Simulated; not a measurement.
# HfPbO3 (Pm-3m): a soft mode frozen in, part 2 of 3

Which phase does HfPbO3 (Pm-3m) fall into along its unstable mode, and how much energy does it gain?

DFT PBEsol, scalar-relativistic, plane waves, PAW; PAW set soft_1.

So far. Step 4 (The mode frozen in, largest atomic shift 0.32 Å): The run ends at a pressure of 0.45 GPa, with forces up to 0.69 eV/Å.

### Step 5. Energy along the mode, all amplitudes (two of the runs are shown above)

An imaginary frequency means negative curvature, so the energy should fall and then rise again as anharmonic terms take over.

This step gave:

```yaml
depth_at_the_lowest_point_sampled: 23.90 meV/atom
largest_atomic_shift_at_that_point: 0.32 Å
```

Table of energy from the parent by largest atomic shift:

```
largest atomic shift (Å)  energy from the parent (meV/atom)
                   0.000                                  0
                   0.040                             -0.645
                   0.080                              -2.52
                   0.140                              -7.29
                   0.220                              -15.6
                   0.320                              -23.9
                   0.450                              -13.7
                   0.600                               75.0
```

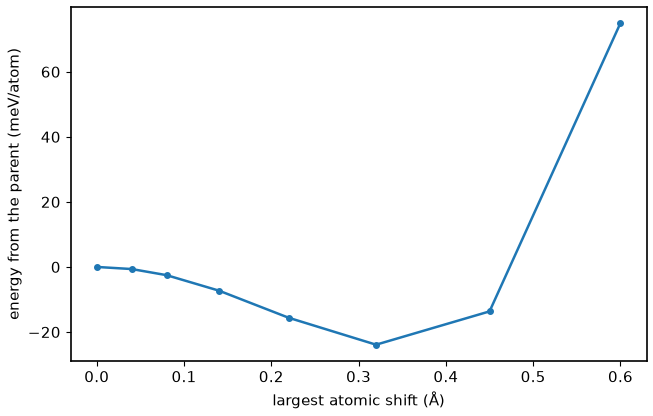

Energy from the parent against largest atomic shift.

Displacement at unit largest shift by atom:

```
atom  x (Å)  y (Å)  z (Å)  size
 Hf1  -0.09   0.09   0.09  0.15
 Pb2   0.20  -0.20  -0.20  0.35
  O3  -0.30   0.67   0.67  1.00
  O4  -0.67   0.30   0.67  1.00
  O5  -0.67   0.67   0.30  1.00
```

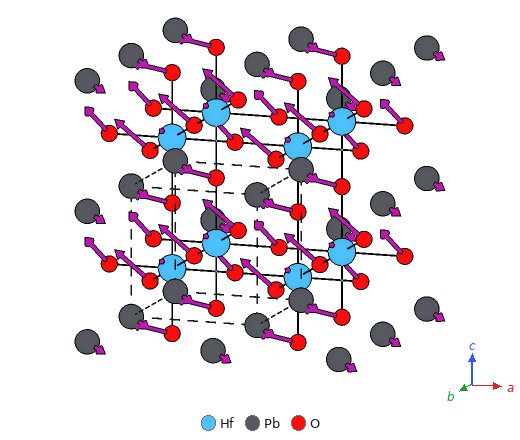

Displacement at unit largest shift as arrows, the longest 1.00 Å. 2×2×2 cells are drawn. Some periodic images of atoms are drawn too.

The lowest of the steps tried is at 0.32 Å, 23.9 meV/atom below the parent; the bottom of the well need not coincide with a step.

### Step 6. Relaxing from the distorted cell

Starting from the lowest point found, all atoms and the cell are let go, so that strain and other modes of the same symmetry can join in.

Input file input.yaml:

```yaml
crystal:
  lattice:
    - [4.1192472419, 0.0, 0.0]
    - [0.0, 4.1192472419, 0.0]
    - [0.0, 0.0, 4.1192472419]
  atoms:
    - { symbol: Hf, position: [0.4931818377, 0.5068181623, 0.5068181623] }
    - { symbol: Pb, position: [0.015774081, -0.015774081, -0.015774081] }
    - { symbol: O, position: [-0.0235157011, 0.5523537517, 0.5523537517] }
    - { symbol: O, position: [0.4476462483, 0.0235157011, 0.5523537517] }
    - { symbol: O, position: [0.4476462483, 0.5523537517, 0.0235157011] }
kpoints:
  mp_grid: { grid: [12, 12, 12] }
hamiltonian:
  xc: pbesol
  pseudopotentials: { kind: paw, paw: { folder: soft_1 }, xc_functional: pbe }
scf:
  occupations: { method: fixed }
output:
  forces: true
  stress: true
  eigenvalues: true
  write_density: true
  write_potential: true
  elf: true
  volumetric_format: npy
relax:
  adjacent_minimum: "off"
  f_tol: 0.002
  max_steps: 120
  cell: { stress_tol: 0.03 }
```

Started as:

```console
> dft run input.yaml --threads 4 --pin off --max-ram 10240MiB --backend cpu --events-out ev --progress --plain --runs-dir out
```

Numbers of over 12 decimals in the logs are rounded to 6 here.

The log of the run:

```text
[...]
Crystal: 5 atoms, lattice volume = 69.896 Å³
Basis set: ecut = 420 eV, 1357 PW (Γ), exchange–correlation on 60×60×60 points (8 copies of the dense FFT grid, shifted against one another)
Bands: 35, of which v1, the nominal top of the filled ones, is band 29 counted from 1 (28 counted from 0)
Symmetry: 6 space group operations
[...]
k-points: 189 of 1728 (time reversal used)
[...]
SCF iter   1: F=—  HF=-29046.967442 eV  |F-HF|=—  |Δ(HF+E_count)|=         —  Δρ=9.29e-2  dr2=9.22e0  ethr=3.10e-3  ⟨swp⟩=4.7  Hψ=21007  notcnv=0  defer=596
[...]
SCF iter  10: F=-29043.590562 eV  HF=-29043.590562 eV  |F-HF|=7.60e-10  |Δ(HF+E_count)|=   4.99e-8  Δρ=4.42e-6  dr2=1.54e-8  ethr=1.72e-10  ⟨swp⟩=16.4  Hψ=56083  notcnv=0
SCF 1 converged in 10 iterations: F = -29043.590562 eV  dr2 = 1.54e-8
  Residual-converged pass: ⟨swp⟩=1.0  Hψ=7377  notcnv=0  max |occ|·‖R‖ = 7.1e-9 eV (tolerance 1.0e-8 eV)  dr2=1.54e-8  dr2_onsite=2.46e-9  max |Δocc| = 0.0e0
[...]
relax step   1: F+E_penalty+E_count = -29043.59056189 eV  Δ(F+E_penalty+E_count) = +0.000e0 eV  max|allowed force component| = 4.010e-1 eV/Å  Δτ_max = 0.0000 Å  P = +0.454 GPa  Ω = 69.896 Å³  (10 SCF iters, dr2 threshold 1.00e-7 eV, accepted)
Crystal: 5 atoms, lattice volume = 71.771 Å³
Basis set: ecut = 420 eV, 1371 PW (Γ), exchange–correlation on 60×60×60 points (8 copies of the dense FFT grid, shifted against one another)
[...]
iter 1 solved again at ethr=5.59e-4 eV; its pass at ethr=3.10e-3 eV (dr2=3.24e-1 eV) is discarded
[...]
SCF iter   8: F=-29043.612011 eV  HF=-29043.612012 eV  |F-HF|=1.89e-7  |Δ(HF+E_count)|=   7.67e-7  Δρ=1.20e-5  dr2=9.40e-8  ethr=8.62e-10  ⟨swp⟩=10.6  Hψ=60808  notcnv=0
SCF 2 converged in 8 iterations: F = -29043.612011 eV  dr2 = 9.40e-8
relax step   2: F+E_penalty+E_count = -29043.61201134 eV  Δ(F+E_penalty+E_count) = -2.145e-2 eV  max|allowed force component| = 3.679e-1 eV/Å  Δτ_max = 0.1949 Å  P = +0.700 GPa  Ω = 71.771 Å³  energy of the carried Pulay correction = -4.374e-3 eV  (8 SCF iters, dr2 threshold 5.00e-7 eV, accepted)
Crystal: 5 atoms, lattice volume = 71.259 Å³
Basis set: ecut = 420 eV, 1359 PW (Γ), exchange–correlation on 60×60×60 points (8 copies of the dense FFT grid, shifted against one another)
[...]
SCF iter   7: F=-29043.653362 eV  HF=-29043.653362 eV  |F-HF|=2.36e-8  |Δ(HF+E_count)|=   9.97e-7  Δρ=1.58e-5  dr2=1.57e-7  ethr=8.62e-10  ⟨swp⟩=14.8  Hψ=68121  notcnv=0
SCF 3 converged in 7 iterations: F = -29043.653362 eV  dr2 = 1.57e-7
relax step   3: F+E_penalty+E_count = -29043.65336192 eV  Δ(F+E_penalty+E_count) = -4.135e-2 eV  max|allowed force component| = 6.126e-2 eV/Å  Δτ_max = 0.0783 Å  P = -0.360 GPa  Ω = 71.259 Å³  energy of the carried Pulay correction = -3.190e-3 eV  (7 SCF iters, dr2 threshold 5.00e-7 eV, accepted)
[...]
relax step   4: F+E_penalty+E_count = -29043.65481200 eV  Δ(F+E_penalty+E_count) = -1.450e-3 eV  max|allowed force component| = 3.553e-2 eV/Å  Δτ_max = 0.0062 Å  P = -0.021 GPa  Ω = 71.174 Å³  energy of the carried Pulay correction = -2.994e-3 eV  (5 SCF iters, dr2 threshold 5.00e-7 eV, accepted)
[...]
relax step   5: F+E_penalty+E_count = -29043.65482637 eV  Δ(F+E_penalty+E_count) = -1.437e-5 eV  max|allowed force component| = 7.361e-3 eV/Å  Δτ_max = 0.0061 Å  P = -0.168 GPa  Ω = 71.268 Å³  energy of the carried Pulay correction = -3.211e-3 eV  (6 SCF iters, dr2 threshold 7.89e-8 eV, accepted)
[...]
relax step   6: F+E_penalty+E_count = -29043.65512004 eV  Δ(F+E_penalty+E_count) = -2.937e-4 eV  max|allowed force component| = 5.179e-3 eV/Å  Δτ_max = 0.0019 Å  P = +0.084 GPa  Ω = 71.160 Å³  energy of the carried Pulay correction = -2.961e-3 eV  (6 SCF iters, dr2 threshold 8.99e-8 eV, accepted)
[...]
relax step   7: F+E_penalty+E_count = -29043.65507027 eV  Δ(F+E_penalty+E_count) = +4.977e-5 eV  max|allowed force component| = 2.790e-4 eV/Å  Δτ_max = 0.0010 Å  P = -0.001 GPa  Ω = 71.190 Å³  energy of the carried Pulay correction = -3.031e-3 eV  (5 SCF iters, dr2 threshold 2.05e-8 eV, accepted)
[...]
relax step   8: F+E_penalty+E_count = -29043.65853809 eV  Δ(F+E_penalty+E_count) = -3.468e-3 eV  max|allowed force component| = 2.880e-4 eV/Å  Δτ_max = 0.0000 Å  P = +0.085 GPa  Ω = 71.190 Å³  stress off target by 1.35e-1 GPa  SCF on the basis re-selected at this cell (its energy is not comparable with the rows above)  (7 SCF iters)
[...]
relax step   9: F+E_penalty+E_count = -29043.65846116 eV  Δ(F+E_penalty+E_count) = +7.693e-5 eV  max|allowed force component| = 2.958e-4 eV/Å  Δτ_max = 0.0009 Å  P = +0.008 GPa  Ω = 71.232 Å³  energy of the carried Pulay correction = -9.589e-5 eV  (4 SCF iters, dr2 threshold 4.53e-8 eV, accepted)
[...]
SCF iter   7: F=-29043.658547 eV  HF=-29043.658547 eV  |F-HF|=0.00e0  |Δ(HF+E_count)|=  2.18e-11  Δρ=7.36e-8  dr2=3.19e-12  ethr=1.00e-12  ⟨swp⟩=11.6  Hψ=41670  notcnv=0
SCF 10 converged in 7 iterations: F = -29043.658547 eV  dr2 = 3.19e-12
relax step  10: F+E_penalty+E_count = -29043.65854740 eV  Δ(F+E_penalty+E_count) = -8.624e-5 eV  max|allowed force component| = 4.793e-4 eV/Å  Δτ_max = 0.0000 Å  P = +0.009 GPa  Ω = 71.232 Å³  stress off target by 1.63e-2 GPa  SCF on the basis re-selected at this cell (its energy is not comparable with the rows above)  (7 SCF iters)
[...]
SCF converged after 7 iterations
Free energy (F): -29043.658547 eV
[...]
Internal energy: -29043.658547 eV  (E = F + TS)
E sigma→0 (E₀):  -29043.658547 eV
Fermi energy:    10.693409 eV
[...]
--- Forces (eV/Å), atoms counted from 1 ---
  atom   1  Hf    -0.00047923     0.00047923     0.00047923
  atom   2  Pb     0.00031423    -0.00031423    -0.00031423
  atom   3  O      0.00001777    -0.00007381    -0.00007381
  atom   4  O      0.00007381    -0.00001777    -0.00007381
  atom   5  O      0.00007381    -0.00007381    -0.00001777
  max |Σ_I F_I| component: 3.80e-7 eV/Å
--- Stress (GPa, compression-positive) ---
        0.009092      -0.003582      -0.003582
       -0.003582       0.009092       0.003582
       -0.003582       0.003582       0.009092
  P = ⅓ Tr σ = 0.0091 GPa (0.091 kbar)
--- Band table (eV; the first three rows and the last of 189) ---
  k-point 0: bands = [... 25 lower, 9.6305, 9.6554, 9.9734, 9.9734, 14.9526, 14.9526, 15.3179, 16.8310, ... 2 higher]
  k-point 1: bands = [... 25 lower, 9.5851, 9.6048, 9.9464, 9.9715, 14.9682, 15.0764, 15.3399, 16.6130, ... 2 higher]
  k-point 2: bands = [... 25 lower, 9.4790, 9.4963, 9.8886, 9.9729, 15.0237, 15.3947, 15.4509, 16.0285, ... 2 higher]
  k-point 188: bands = [... 25 lower, 7.4886, 10.3609, 10.3609, 10.5538, 16.9299, 16.9299, 17.1716, 17.9045, ... 2 higher]
--- Relaxed structure (8 steps of the walk, 8 accepted, 2 SCFs on fresh bases) ---
  F+E_penalty+E_count = -29043.65854740 eV   max|allowed force component| = 4.793e-4 eV/Å   (the final SCF, on the basis selected at the relaxed cell)
  cell:  # Å, volume = 71.2315 Å³
    - [4.145419, -0.020936, -0.020936]
    - [-0.020936, 4.145419, 0.020936]
    - [-0.020936, 0.020936, 4.145419]
  atoms:
    - { symbol: Hf, position: [0.484367, 0.515633, 0.515633] }
    - { symbol: Pb, position: [0.033764, -0.033764, -0.033764] }
    - { symbol: O, position: [-0.029841, 0.553778, 0.553778] }
    - { symbol: O, position: [0.446222, 0.029841, 0.553778] }
    - { symbol: O, position: [0.446222, 0.553778, 0.029841] }
```

It took 2.8 min on 4 threads of Arm Neoverse V1, shared host; peak memory 0.67 GiB.

The steps of the relaxation:

```
step  energy less that of the first step (eV)  largest force component (eV/Å)  pressure (GPa)  volume (Å³)
   1                                   0.0000                          0.4010            0.45        69.90
   2                                  -0.0214                          0.3679            0.70        71.77
   3                                  -0.0628                          0.0613           -0.36        71.26
   4                                  -0.0642                          0.0355           -0.02        71.17
   5                                  -0.0643                          0.0074           -0.17        71.27
   6                                  -0.0646                          0.0052            0.08        71.16
   7                                  -0.0645                          0.0003            0.00        71.19
  8*                                  -0.0680                          0.0003            0.08        71.19
   9                                  -0.0679                          0.0003            0.01        71.23
 10*                                  -0.0680                          0.0005            0.01        71.23
```

Relaxation steps marked * repeat the geometry before them on a plane-wave basis chosen anew for their cell, so energy and pressure can jump there.

Forces are held to the 6 operations that the run works with; a distortion that breaks them can't arise in this run.

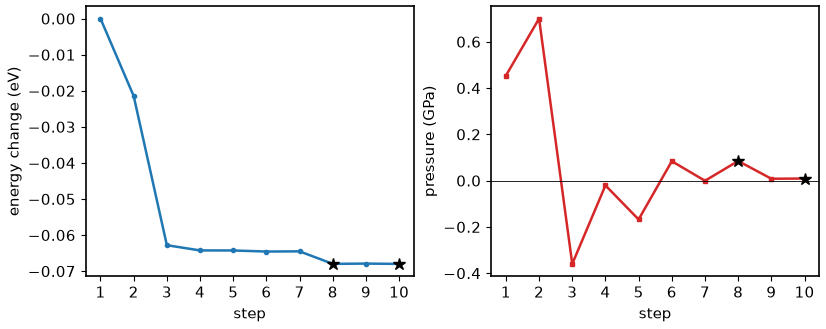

Energy and pressure along the relaxation. Stars mark steps on a basis chosen anew.

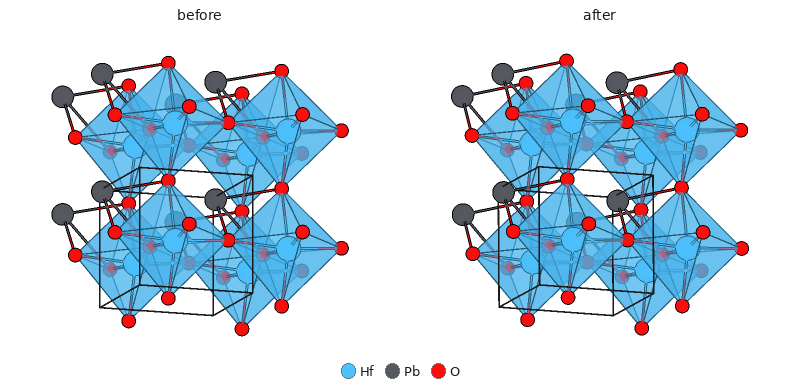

The structure before and after the relaxation, drawn at the same scale.

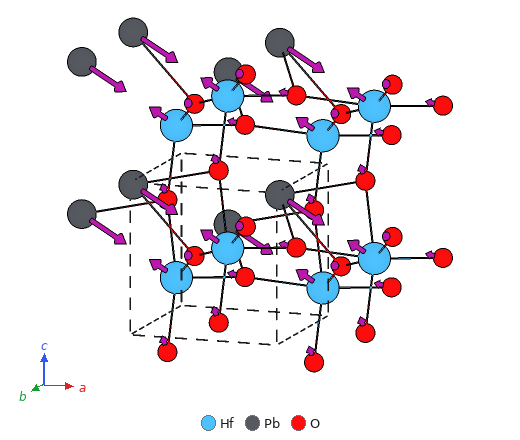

Displacements in the relaxation, exaggerated, measured against the changing cell; the longest in the cell stands for 0.13 Å. Bonds to atoms that aren't drawn are left out. 2×2×2 cells are drawn.

```
conventional cell, symmetrised  before  after  change
                         a (Å)   5.825  5.833  +0.1 %
                         b (Å)   5.825  5.833  +0.1 %
                         c (Å)   7.135  7.253  +1.7 %
              volume (Å³/atom)   13.98  14.25  +1.9 %
```

The atoms that moved most (Å, as changes of fractional coordinates times the final cell):

```
atom      dx      dy      dz  length
 Pb2   0.075  -0.075  -0.075   0.130
 Hf1  -0.037   0.037   0.037   0.064
  O5  -0.006   0.006   0.026   0.028
  O4  -0.006   0.026   0.006   0.028
  O3  -0.026   0.006   0.006   0.028
```

The relaxed structure:

```cif
data_structure
_symmetry_space_group_name_H-M 'P 1'
_symmetry_Int_Tables_number 1
_cell_length_a 4.1455
_cell_length_b 4.1455
_cell_length_c 4.1455
_cell_angle_alpha 89.420
_cell_angle_beta 90.580
_cell_angle_gamma 90.580
_cell_volume 71.23
loop_
_atom_site_label
_atom_site_type_symbol
_atom_site_fract_x
_atom_site_fract_y
_atom_site_fract_z
_atom_site_occupancy
Hf1 Hf 0.48437 0.51563 0.51563 1
Pb2 Pb 0.03376 0.96624 0.96624 1
O3 O 0.97016 0.55378 0.55378 1
O4 O 0.44622 0.02984 0.55378 1
O5 O 0.44622 0.55378 0.02984 1
```

This step gave:

```
pressure          : 0.009092 GPa
gap on the k-mesh : 2.975 eV
volume per atom   : 14.25 Å³
```

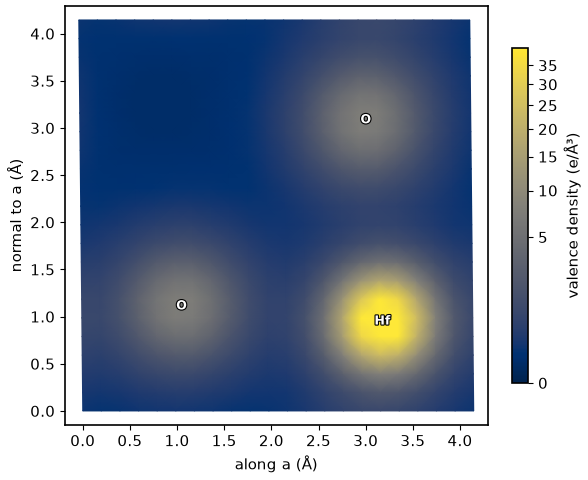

Valence density in the ac plane at fractional y = 0.516, with atoms of Hf and O within 0.2 Å of it. It is the smooth field of the valence electrons, not physical close to the nuclei. The map starts off the cell's origin, so that atoms lie inside it. The colour scale is stretched toward low values.

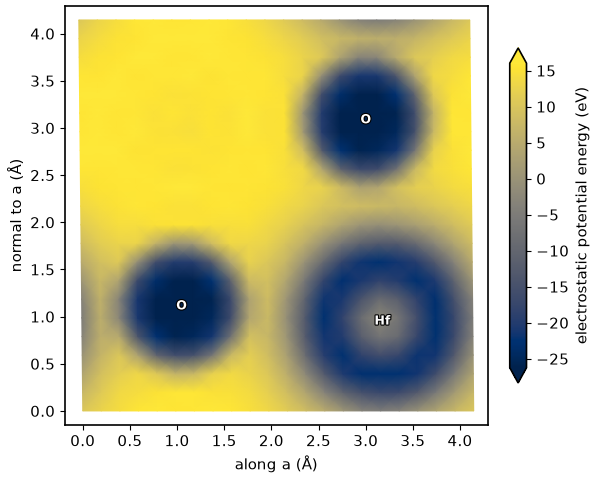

Electrostatic potential energy in the ac plane at fractional y = 0.516, with atoms of Hf and O within 0.2 Å of it. With pseudopotentials it is smooth inside the atoms' cores, unlike the true potential. The map starts off the cell's origin, so that atoms lie inside it.

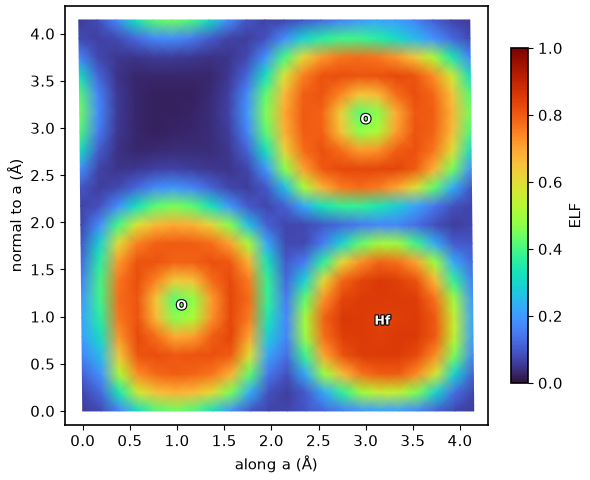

ELF in the ac plane at fractional y = 0.516, with atoms of Hf and O within 0.2 Å of it. It is the smooth field of the valence electrons, not physical close to the nuclei. The map starts off the cell's origin, so that atoms lie inside it.

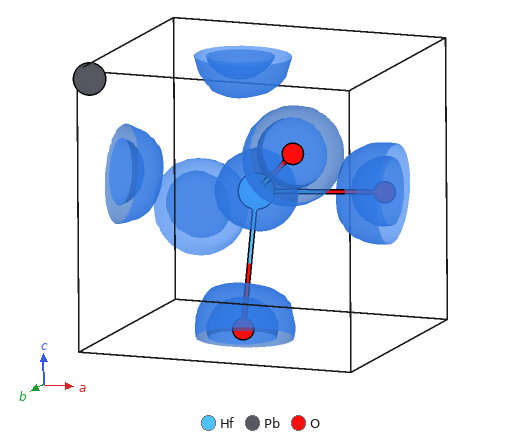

Surface of ELF = 0.79. Bonds to atoms that aren't drawn are left out.

The distorted start has space group R3m; the relaxation ends in R3m.

### Step 7. The new phase in its own primitive cell

The relaxed structure is symmetrised, reduced to its primitive cell and relaxed tightly, as its phonons need.

Input file input.yaml:

```yaml
crystal:
  lattice:
    - [2.9164501722, 1.683813292, 2.4175331116]
    - [-2.9164501722, 1.683813292, 2.4175331116]
    - [0.0, -3.3676265839, 2.4175331116]
  atoms:
    - { symbol: Hf, position: [0.4843668218, 0.4843668218, 0.4843668218] }
    - { symbol: Pb, position: [0.0337639856, 0.0337639856, 0.0337639856] }
    - { symbol: O, position: [0.4462215095, 0.4462215095, 0.9701588877] }
    - { symbol: O, position: [0.9701588877, 0.4462215095, 0.4462215095] }
    - { symbol: O, position: [0.4462215095, 0.9701588877, 0.4462215095] }
kpoints:
  mp_grid: { grid: [6, 6, 6] }
hamiltonian:
  xc: pbesol
  pseudopotentials: { kind: paw, paw: { folder: soft_1 }, xc_functional: pbe }
scf:
  occupations: { method: fixed }
output:
  forces: true
  stress: true
  eigenvalues: true
relax:
  adjacent_minimum: "off"
  f_tol: 0.001
  max_steps: 60
  cell: { stress_tol: 0.01 }
```

The log of the run:

```text
[...]
Crystal: 5 atoms, lattice volume = 71.232 Å³
Basis set: ecut = 420 eV, 1359 PW (Γ), exchange–correlation on 60×60×60 points (8 copies of the dense FFT grid, shifted against one another)
Bands: 35, of which v1, the nominal top of the filled ones, is band 29 counted from 1 (28 counted from 0)
Symmetry: 6 space group operations
[...]
k-points: 32 of 216 (time reversal used)
[...]
cell:  # Å, volume = 71.2392 Å³
    - [2.916361, 1.683762, 2.417940]
    - [-2.916361, 1.683762, 2.417940]
    - [0, -3.367524, 2.417940]
  atoms:
    - { symbol: Hf, position: [0.484340, 0.484340, 0.484340] }
    - { symbol: Pb, position: [0.033818, 0.033818, 0.033818] }
    - { symbol: O, position: [0.446218, 0.446218, 0.970138] }
    - { symbol: O, position: [0.970138, 0.446218, 0.446218] }
    - { symbol: O, position: [0.446218, 0.970138, 0.446218] }
[key lines of the parts left out:]
SCF converged after 6 iterations
Free energy (F): -29043.658592 eV
Fermi energy:    10.691578 eV
P = ⅓ Tr σ = -0.0004 GPa (-0.004 kbar)
```

It took 8.5 s on 4 threads; peak memory 0.41 GiB; 32 s of CPU time.

Little changed from the start: no atom moved by 0.005 Å and no cell edge by 0.1 %.

This step gave:

```yaml
pressure: -4.38e-4 GPa
gap_on_the_k_mesh: 2.976 eV
direct_gap_on_mesh: 2.976 eV
```

The largest force component left is 0.59 meV/Å and the pressure is 0.000 GPa, within the tolerances set. The cell now holds 14.25 Å³/atom.

[end of part 2 of 3]

[Logs are printed without paths, hosts, clocks, repeated set-up lines and the standing remarks that a program may print on its own settings, such as how far it seeks lower states.]

[Hosts, paths, dates, database ids (printed as entryN), source tags and the programs' standing remarks are cut or masked in the printed files.]
